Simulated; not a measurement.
# V_F (−1) in a 96-atom cell of MgF2 (P4_2/mnm)

How does the lattice of MgF2 (P4_2/mnm) respond to V_F at charge −1, and which states lie at the filling edge? The model is a cell of 96 host atoms with 1 F taken out.

Calculated with an electronic-structure code; plane-wave PAW DFT, PBEsol; relaxation and single points of a defect supercell at fixed charge in a uniform background.

### 1. Starting point

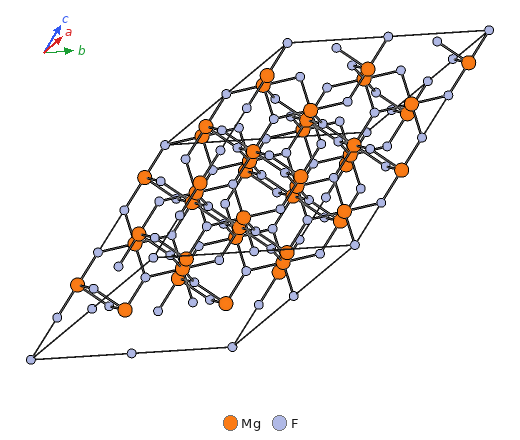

The cell as given, from a free direction (magnesium orange, fluorine light blue). Bonds to atoms that aren't drawn are left out. Some periodic images of atoms are drawn too.

The cell holds 95 atoms: 32 Mg and 63 F. Its edges and angles: a = 11.119 Å, b = 11.119 Å, c = 13.122 Å, α = 53.8°, β = 53.8°, γ = 72.3°. It derives from MgF2 (space group P4_2/mnm). Nearest the centre at fractional (0.500, 0.500, 0.652): Mg87 at 1.99 Å, Mg14 at 2.00 Å, Mg85 at 2.00 Å, F89 at 2.58 Å, F72 at 2.82 Å, F43 at 2.82 Å, F44 at 2.82 Å, F71 at 2.82 Å. The cell carries charge −1.

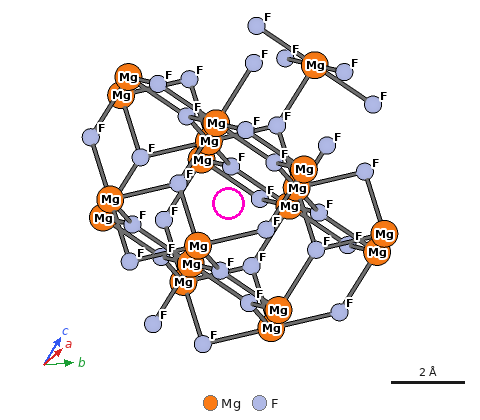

The atoms within 5 Å of the centre. A ring marks the centre wherever it is empty.

The host's dielectric constants go in as inputs: (2.03, 2.03, 2.06) for the electrons alone, (5.73, 5.73, 4.84) with the ions, from a response run on this crystal (DFPT, PBEsol) at that run's own cell.

The cell's shortest repeat is 11.1 Å.

### 2. Geometry, PBEsol

Each atom starts 0.05 Å or so off its site in a random direction: a symmetric start keeps its symmetry, and would miss off-centre moves and Jahn–Teller distortions. Forces are taken at one point at (¼, ¼, ¼). The cell holds 1 electron more than the neutral one, with a uniform background that keeps it neutral on the whole.

Contents of qm1.relax/input.yaml:

```yaml
crystal:
  lattice:
    - [0.0, 9.27873723, 6.12728237]
    - [9.27873723, 0.0, 6.12728237]
    - [9.27873723, 9.27873723, 0.0]
  atoms:
    - { symbol: Mg, position: [0.125, 0.125, 0.125] }
    - { symbol: Mg, position: [0.375, 0.375, 0.375] }
[... 3 atom lines left out ...]
    - { symbol: F, position: [0.25, 0.25, 0.09826869] }
[... 1 atom line left out ...]
    - { symbol: F, position: [0.47326869, 0.27673131, 0.125] }
[... 5 atom lines left out ...]
    - { symbol: Mg, position: [0.375, 0.375, 0.875] }
[... 1 atom line left out ...]
    - { symbol: Mg, position: [0.25, 0.25, 0.75] }
[... 3 atom lines left out ...]
    - { symbol: F, position: [0.47326869, 0.27673131, 0.625] }
[... 1 atom line left out ...]
    - { symbol: F, position: [0.25, 0.25, 0.90173131] }
[... 1 atom line left out ...]
    - { symbol: F, position: [0.27673131, 0.47326869, 0.625] }
[... 1 atom line left out ...]
    - { symbol: Mg, position: [0.375, 0.875, 0.375] }
    - { symbol: Mg, position: [0.0, 0.5, 0.0] }
[... 1 atom line left out ...]
    - { symbol: F, position: [0.0, 0.5, 0.34826869] }
[... 4 atom lines left out ...]
    - { symbol: F, position: [0.25, 0.75, 0.40173131] }
[... 2 atom lines left out ...]
    - { symbol: Mg, position: [0.125, 0.625, 0.625] }
[... 1 atom line left out ...]
    - { symbol: Mg, position: [0.0, 0.5, 0.5] }
    - { symbol: Mg, position: [0.25, 0.75, 0.75] }
    - { symbol: F, position: [0.0, 0.5, 0.84826869] }
    - { symbol: F, position: [0.25, 0.75, 0.59826869] }
    - { symbol: F, position: [0.22326869, 0.52673131, 0.875] }
    - { symbol: F, position: [0.47326869, 0.77673131, 0.625] }
[... 1 atom line left out ...]
    - { symbol: F, position: [0.25, 0.75, 0.90173131] }
[... 3 atom lines left out ...]
    - { symbol: Mg, position: [0.875, 0.375, 0.375] }
    - { symbol: Mg, position: [0.5, 0.0, 0.0] }
[... 1 atom line left out ...]
    - { symbol: F, position: [0.5, 0.0, 0.34826869] }
[... 4 atom lines left out ...]
    - { symbol: F, position: [0.75, 0.25, 0.40173131] }
[... 2 atom lines left out ...]
    - { symbol: Mg, position: [0.625, 0.125, 0.625] }
[... 1 atom line left out ...]
    - { symbol: Mg, position: [0.5, 0.0, 0.5] }
    - { symbol: Mg, position: [0.75, 0.25, 0.75] }
    - { symbol: F, position: [0.5, 0.0, 0.84826869] }
    - { symbol: F, position: [0.75, 0.25, 0.59826869] }
[... 3 atom lines left out ...]
    - { symbol: F, position: [0.75, 0.25, 0.90173131] }
    - { symbol: F, position: [0.52673131, 0.22326869, 0.875] }
    - { symbol: F, position: [0.77673131, 0.47326869, 0.625] }
[... 1 atom line left out ...]
    - { symbol: Mg, position: [0.875, 0.875, 0.375] }
    - { symbol: Mg, position: [0.5, 0.5, 0.0] }
    - { symbol: Mg, position: [0.75, 0.75, 0.25] }
    - { symbol: F, position: [0.5, 0.5, 0.34826869] }
[... 1 atom line left out ...]
    - { symbol: F, position: [0.72326869, 0.52673131, 0.375] }
[... 2 atom lines left out ...]
    - { symbol: F, position: [0.75, 0.75, 0.40173131] }
    - { symbol: F, position: [0.52673131, 0.72326869, 0.375] }
[... 1 atom line left out ...]
    - { symbol: Mg, position: [0.625, 0.625, 0.625] }
[... 1 atom line left out ...]
    - { symbol: Mg, position: [0.5, 0.5, 0.5] }
[... 1 atom line left out ...]
    - { symbol: F, position: [0.5, 0.5, 0.84826869] }
    - { symbol: F, position: [0.75, 0.75, 0.59826869] }
    - { symbol: F, position: [0.72326869, 0.52673131, 0.875] }
[... 2 atom lines left out ...]
    - { symbol: F, position: [0.52673131, 0.72326869, 0.875] }
    - { symbol: F, position: [0.77673131, 0.97326869, 0.625] }
  host:
    repeats: [2, 2, 2]
    atoms:
      - { symbol: Mg, position: [0.25, 0.25, 0.25] }
      - { symbol: Mg, position: [0.75, 0.75, 0.75] }
      # ... 10 more atoms of the perfect host
total_charge: -1
basis:
  ecutwfc: 420
  xc_grid: 2
hamiltonian:
  xc: pbesol
  pseudopotentials: { kind: paw, paw: { folder: soft_1 }, xc_functional: pbe }
kpoints:
  mp_grid: { grid: [1, 1, 1], shift: [0.25, 0.25, 0.25] }
scf:
  occupations: { method: fixed }
  max_iter: 100
output:
  forces: true
  charged_corrections:
    epsilon: [2.03, 2.03, 2.06]
    static_epsilon: [5.73, 5.73, 4.84]
    defect_position: [0.5, 0.5, 0.651731]
relax:
  f_tol: 0.02
  max_steps: 80
  random_displacement: { amplitude: 0.05, seed: 3156 }
checkpoint:
  write: "../qm1.relax.run"
  compress: false
  write_wavefunctions: true
  write_every: 100000
```

Run with:

```console
> dft run input.yaml --threads 4 --pin off --max-ram 15073MiB --backend cpu --events-out ev --progress --plain --runs-dir out
```

Numbers of over 12 decimals in the logs are rounded to 6 here.

The log of the run:

```text
[... repeated set-up lines and file paths are left out, and long positions are rounded to six places ...]
Engine: dft, aarch64-unknown-linux-gnu
Pseudopotentials: kind: paw
Pseudopotential: Mg, paw, valence charge 10, recommended cutoff 420 eV (normal), soft_1/Mg.paw
Pseudopotential: F, paw, valence charge 7, recommended cutoff 420 eV (normal), soft_1/F.paw
Functional definition: PBEsol
  exchange = pbesol_x
  correlation = pbesol_c
Crystal: 95 atoms, lattice volume = 1055.056 Å³
Basis set: ecut = 420 eV, 20593 PW (Γ), exchange–correlation on 150×150×180 points (8 copies of the dense FFT grid, shifted against one another)
Bands: 476, of which v1, the nominal top of the filled ones, is band 381 counted from 1 (380 counted from 0)
Symmetry: 1 space group operations
k-points: 1
Non-local potential: Mg, projectors of the file, l = 0: 3, l = 1: 2, l = 2: 1
Non-local potential: F, projectors of the file, l = 0: 2, l = 1: 2, l = 2: 1
PAW form: soft (Blöchl's): semilocal exchange-correlation on the pseudo side does not see the compensation charge
PAW frozen core: Mg, regenerated for the run's functional, and the local potential with it (the file was generated under x = pbe(κ = 0.804, μ = 0.219515), c = pbe(β = 0.066725))
PAW frozen core: F, regenerated for the run's functional, and the local potential with it (the file was generated under x = pbe(κ = 0.804, μ = 0.219515), c = pbe(β = 0.066725))
PAW one-centre angular grid: Mg, 110 points (default); XC on 64 Gauss nodes
PAW one-centre angular grid: F, 110 points (default); XC on 64 Gauss nodes
Initial density: superposition of atomic densities (chi_scale 0.1, normalization cell, long waves kept (reshape's long-wave potential 0.36 eV rms))
Initial wavefunctions: pseudopotential atomic-orbital guess
Functional: x = pbesol(κ = 0.804, μ = 0.123457), c = pbesol(β = 0.046)
SCF iter   1: F=—  HF=-111796.670689 eV  |F-HF|=—  |Δ(HF+E_count)|=         —  Δρ=1.18e-1  dr2=1.04e2  ethr=3.10e-3  ⟨swp⟩=4.0  Hψ=1604  notcnv=0  defer=92
preconditioner: auto → Resta (q_TF=auto, 2.584 Å⁻¹)  ε∞=3.0  [insulator: Δε(μ)=2.932 eV  Ē_g=18.176 eV  n_scr=312 (ndim 8)  ℏωp=25.7 eV  f_vac=0.005  ε∞_Penn≈3.0]
SCF iter   2: F=—  HF=-111765.458781 eV  |F-HF|=—  |Δ(HF+E_count)|=    3.12e1  Δρ=4.71e-2  dr2=2.14e1  ethr=3.10e-3  ⟨swp⟩=3.0  Hψ=866  notcnv=0  defer=93
SCF iter   3: F=—  HF=-111761.371755 eV  |F-HF|=—  |Δ(HF+E_count)|=    4.09e0  Δρ=1.85e-2  dr2=3.92e0  ethr=2.81e-3  ⟨swp⟩=3.0  Hψ=863  notcnv=0  defer=89
SCF iter   4: F=—  HF=-111760.445550 eV  |F-HF|=—  |Δ(HF+E_count)|=   9.26e-1  Δρ=4.11e-3  dr2=2.47e-1  ethr=5.15e-4  ⟨swp⟩=2.0  Hψ=684  notcnv=0  defer=89
SCF iter   5: F=—  HF=-111760.441473 eV  |F-HF|=—  |Δ(HF+E_count)|=   4.08e-3  Δρ=1.53e-3  dr2=3.43e-2  ethr=3.25e-5  ⟨swp⟩=4.0  Hψ=772  notcnv=0  defer=93
SCF iter   6: F=—  HF=-111760.444768 eV  |F-HF|=—  |Δ(HF+E_count)|=   3.29e-3  Δρ=6.25e-4  dr2=3.54e-3  ethr=4.50e-6  ⟨swp⟩=3.0  Hψ=591  notcnv=0  defer=93
SCF iter   7: F=—  HF=-111760.448333 eV  |F-HF|=—  |Δ(HF+E_count)|=   3.57e-3  Δρ=2.51e-4  dr2=5.00e-4  ethr=4.64e-7  ⟨swp⟩=2.0  Hψ=769  notcnv=0  defer=93
SCF iter   8: F=—  HF=-111760.448418 eV  |F-HF|=—  |Δ(HF+E_count)|=   8.50e-5  Δρ=7.90e-5  dr2=4.43e-5  ethr=6.56e-8  ⟨swp⟩=2.0  Hψ=646  notcnv=0  defer=93
SCF iter   9: F=-111760.448457 eV  HF=-111760.448455 eV  |F-HF|=1.99e-6  |Δ(HF+E_count)|=   3.63e-5  Δρ=1.50e-5  dr2=2.12e-6  ethr=1.31e-9  ⟨swp⟩=4.0  Hψ=1390  notcnv=0
SCF 1 converged in 9 iterations: F = -111760.448457 eV  dr2 = 2.12e-6
  greatest PAW one-centre occupation: 1.000 electrons in one spin orbital (limit 2), on the Mg atom at site 61 (counted from 0), in its partial waves of l = 0
relax step   1: F+E_penalty+E_count = -111760.44845668 eV  Δ(F+E_penalty+E_count) = +0.000e0 eV  max|allowed force component| = 9.768e-1 eV/Å  Δτ_max = 0.0000 Å  (9 SCF iters, dr2 threshold 1.00e-5 eV, accepted)
[... the SCF cycles and remarks between the steps are left out from here to the last step ...]
relax step   2: F+E_penalty+E_count = -111761.11796813 eV  Δ(F+E_penalty+E_count) = -6.695e-1 eV  max|allowed force component| = 7.865e-1 eV/Å  Δτ_max = 0.0576 Å  (6 SCF iters, dr2 threshold 5.96e-5 eV, accepted)
relax step   3: F+E_penalty+E_count = -111761.79966866 eV  Δ(F+E_penalty+E_count) = -6.817e-1 eV  max|allowed force component| = 2.068e-1 eV/Å  Δτ_max = 0.1948 Å  (6 SCF iters, dr2 threshold 3.87e-5 eV, accepted)
relax step   4: F+E_penalty+E_count = -111761.84256278 eV  Δ(F+E_penalty+E_count) = -4.289e-2 eV  max|allowed force component| = 7.714e-2 eV/Å  Δτ_max = 0.0370 Å  (6 SCF iters, dr2 threshold 2.96e-6 eV, accepted)
relax step   5: F+E_penalty+E_count = -111761.85106206 eV  Δ(F+E_penalty+E_count) = -8.499e-3 eV  max|allowed force component| = 9.889e-3 eV/Å  Δτ_max = 0.0324 Å  (6 SCF iters, dr2 threshold 4.11e-7 eV, accepted)
iter 1 solved again at ethr=1.59e-11 eV; its pass at ethr=3.10e-3 eV (dr2=1.21e-7 eV) is discarded
SCF iter   1: F=—  HF=-111761.851367 eV  |F-HF|=—  |Δ(HF+E_count)|=         —  Δρ=4.86e-6  dr2=1.25e-7  ethr=1.59e-11  ⟨swp⟩=2.0  Hψ=1538  notcnv=0  defer=88
SCF iter   2: F=—  HF=-111761.851062 eV  |F-HF|=—  |Δ(HF+E_count)|=   3.05e-4  Δρ=2.85e-6  dr2=5.04e-8  ethr=1.31e-11  ⟨swp⟩=2.0  Hψ=1973  notcnv=0
SCF iter   3: F=-111761.851062 eV  HF=-111761.851062 eV  |F-HF|=1.39e-8  |Δ(HF+E_count)|=   1.49e-8  Δρ=1.54e-6  dr2=1.67e-8  ethr=6.62e-12  ⟨swp⟩=2.0  Hψ=1263  notcnv=0
SCF 6 converged in 3 iterations: F = -111761.851062 eV  dr2 = 1.67e-8
relax step   6: F+E_penalty+E_count = -111761.85106208 eV  Δ(F+E_penalty+E_count) = -2.037e-8 eV  max|allowed force component| = 9.890e-3 eV/Å  Δτ_max = 0.0000 Å  (3 SCF iters, accepted)
NSCF: frozen V_eff on 1 k-points
the band table was solved once a step of the walk had ended and its energy, with any forces and stress, was formed, with the checks that follow a solve (1930 applications of the Hamiltonian). They found nothing against the state; [...]
SCF converged after 3 iterations
Free energy (F): -111761.851062 eV
Harris-Foulkes:  -111761.851062 eV  (|F-HF|=1.39e-8)
Internal energy: -111761.851062 eV  (E = F + TS)
E sigma→0 (E₀):  -111761.851062 eV
Fermi energy:    7.631787 eV
--- Per-component energies (eV) ---
  E_band       = -13208.270406
  E_kinetic    = 14807.535650
  E_local      = -88342.604830  (includes V_loc(G=0)·N_el)
  E_nonlocal   = 11766.104934
  E_hartree    = 30916.729977
  E_xc         = -5674.289666
  E_vxc        = -7329.477630  (∫ρ·V_xc dr)
  E_paw        = -21768.452965  (= ΣΔE_a)
  E_vpaw       = -5943.330247  (= ΣTr[D̂ρ^β])
  E_aug_tail   = 0.040165  (compensation charges beyond the density's cutoff)
  E_ewald      = -53471.471809
  E_core_change = 4.557482  (= ΣΔE_core)
  E_smearing   = -0.000000  (= −TS)
  E_closure    = 0.000000  (closes the sum)
  E_deformation_potential = -12.746814  (in the stress; not in F)
  Σ components = -111761.851062   (vs F -111761.851062, Δ=0.00e0)
--- Forces (eV/Å), atoms counted from 1 ---
  atom   1  Mg     0.00225255     0.00069656    -0.00300364
  atom   2  Mg    -0.00059460     0.00108610     0.00871502
  [... 11 atoms left out ...]
  atom  14  Mg     0.00989094     0.00768020     0.00117029
  [... 5 atoms left out ...]
  atom  20  F      0.00584878     0.00265684    -0.00394713
  [... 3 atoms left out ...]
  atom  24  F      0.00512189     0.00315756    -0.00368472
  [... 18 atoms left out ...]
  atom  43  F     -0.00875841     0.00360949     0.00319471
  atom  44  F     -0.00169997    -0.00129473    -0.00594727
  [... 26 atoms left out ...]
  atom  71  F     -0.00068368    -0.00601607     0.00047859
  atom  72  F     -0.00085042    -0.00298301    -0.00487104
  [... 12 atoms left out ...]
  atom  85  Mg    -0.00023901     0.00195514     0.00120185
  [... 1 atom left out ...]
  atom  87  Mg    -0.00125858    -0.00016621     0.00557417
  [... 1 atom left out ...]
  atom  89  F     -0.00398719    -0.00265360    -0.00064724
  [... 6 atoms left out ...]
  max |Σ_I F_I| component: 8.46e-5 eV/Å
--- Charged-cell corrections in eV (Makov–Payne, q = -1.000 e, ε = [5.730, 5.730, 4.840]) ---
  F (periodic)     = -111761.851062  (uncorrected; the corrections below are reported, never added to it)
  E_corr1          = +0.377146  (monopole, q²α_M/2ε̄L, of the cell on which ε is isotropic)
  F Makov-Payne    = -111761.473916  (F + E_corr1; no measured alignment; for a localised charge, not one spread in a band: unchecked)
  no potential alignment in this run, which stands beside a crystal: run the host's input off dft write-host-input, and read the two finished runs by dft place-levels (neither reads a slab, a wire or a sheet, whose cell leaves a vacuum)
--- Band table (eV) ---
  k-point 0: bands = ["-68.4583", "-68.4155", "-68.4144", "-68.4132", [... 468 left out ...] "17.6516", "17.6617", "17.6846", "17.7094"]
--- Relaxed structure (6 steps of the walk, 6 accepted, 0 SCFs on fresh bases) ---
  F+E_penalty+E_count = -111761.85106208 eV   max|allowed force component| = 9.890e-3 eV/Å
  atoms:
    - { symbol: Mg, position: [0.125911, 0.126952, 0.124091] }
    - { symbol: Mg, position: [0.375874, 0.376927, 0.376865] }
    [... 11 atoms left out ...]
    - { symbol: Mg, position: [0.381563, 0.382551, 0.857506] }
    [... 5 atoms left out ...]
    - { symbol: F, position: [0.471639, 0.272752, 0.623633] }
    [... 3 atoms left out ...]
    - { symbol: F, position: [0.271947, 0.472485, 0.623573] }
    [... 18 atoms left out ...]
    - { symbol: F, position: [0.218045, 0.526634, 0.879890] }
    - { symbol: F, position: [0.473893, 0.782408, 0.624006] }
    [... 26 atoms left out ...]
    - { symbol: F, position: [0.525604, 0.219064, 0.879995] }
    - { symbol: F, position: [0.781437, 0.474891, 0.623970] }
    [... 12 atoms left out ...]
    - { symbol: Mg, position: [0.617839, 0.618870, 0.621356] }
    [... 1 atom left out ...]
    - { symbol: Mg, position: [0.499735, 0.500601, 0.519406] }
    [... 1 atom left out ...]
    - { symbol: F, position: [0.499717, 0.500707, 0.850296] }
    [... 6 atoms left out ...]
```

Elapsed: 2.3 min, on 4 threads of Arm Neoverse V2, shared host; peak memory 2.9 GiB; 9 min of CPU time.

Step by step:

```csv
step,energy less that of the first step (eV),largest force component (eV/Å)
1,0.0000,0.9768
2,-0.6695,0.7865
3,-1.3512,0.2068
4,-1.3941,0.0771
5,-1.4026,0.0099
6,-1.4026,0.0099
```

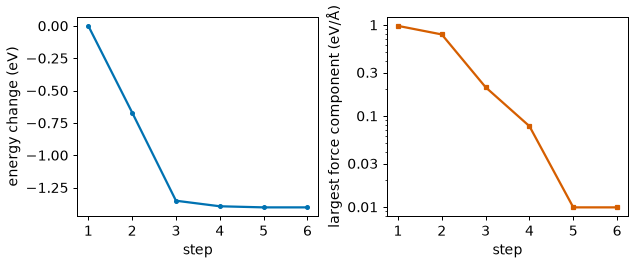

Energy and largest force along the relaxation.

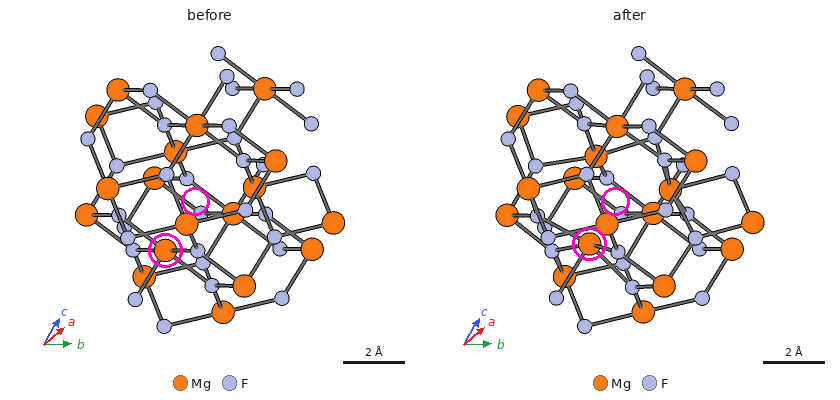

Before and after: the atoms that start within 5 Å of the centre. Mg87, which moves most, is ringed if it is among them. A ring with no atom in it marks the empty centre.

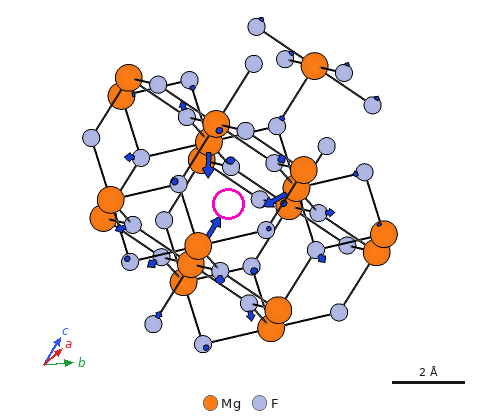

Displacements in the relaxation from the typed sites near the centre, exaggerated, the mean shift taken out; the longest in the cell stands for 0.26 Å. A ring marks the centre wherever it is empty.

The atoms that moved most (Å, from the sites as typed, ahead of the random displacement, the mean shift of all atoms taken out):

```csv
atom,dx,dy,dz,length
Mg87,0.184,0.185,-0.001,0.260
Mg14,-0.094,-0.094,0.084,0.157
Mg85,-0.093,-0.093,-0.084,0.156
F20,-0.052,-0.021,-0.037,0.067
F24,-0.022,-0.051,-0.037,0.067
F79,-0.049,-0.019,0.038,0.064
F83,-0.020,-0.049,0.036,0.064
F22,-0.017,-0.017,-0.056,0.061
```

The largest force component ends at 0.0099 eV/Å, within the tolerance of 0.02 eV/Å. The energy fell by 1.40 eV, counted from the randomly displaced start.

The atoms nearest to the centre after the run:

```csv
atom,distance (Å)
Mg87,1.734
Mg14,1.849
Mg85,1.854
F89,2.608
F71,2.870
F72,2.872
F43,2.879
F44,2.881
F20,2.888
F79,2.889
F24,2.893
F83,2.894
```

[end of part 1 of 2]

[Logs are printed without paths, hosts, clocks, repeated set-up lines and the standing remarks that a program may print on its own settings, such as how far it seeks lower states.]

[Hosts, paths, dates, database ids (printed as entryN), source tags and the programs' standing remarks are cut or masked in the printed files.]

[A defect's name tells the site on which it was built; relaxed atoms can leave that site.]

[For some hosts the program warned that the k-mesh of the response run may be too coarse for force constants and the static dielectric constant; such warnings are not shown here.]
